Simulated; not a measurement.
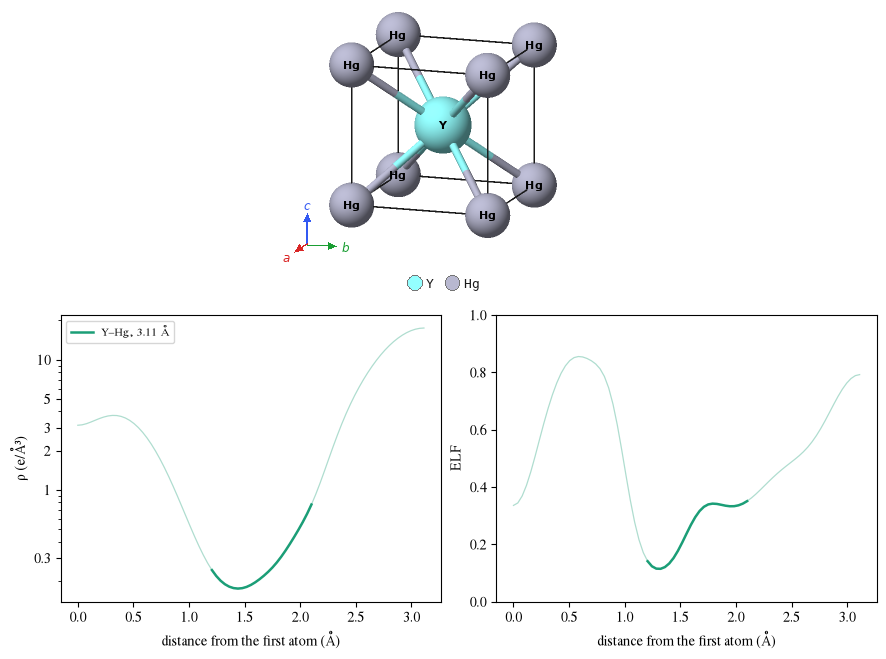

Figure. YHg. Valence electron density and electron localisation function along straight lines between neighbouring atoms. Thin, pale parts lie inside the atomic spheres. The structure is drawn too.

Space group Pm-3m; computed pressure about 5 GPa in this cell; computed without spin polarisation.

Method: DFT PBEsol, scalar-relativistic, plane waves, PAW.

In a PAW calculation such maps are meaningful between the atoms, not at the nuclei.

```
Y Hg
1.0
     3.59342    0.00000    0.00000
     0.00000    3.59342    0.00000
     0.00000    0.00000    3.59342
Y Hg
1 1
Direct
  0.50000 0.50000 0.50000
  0.00000 0.00000 0.00000
```

What can be read from the curves?

Y–Hg (3.11 Å): the density is about 0.19 e/Å³ at the midpoint; the ELF is about 0.25 at the midpoint (no shared electron pair shows on this line).

Time and hardware: the PBEsol cell relaxation behind this (2 atoms in its input) took 30 s of wall time on one thread of Arm Neoverse V1, with a peak memory of 0.37 GiB. The host was shared, and the program was a development build.
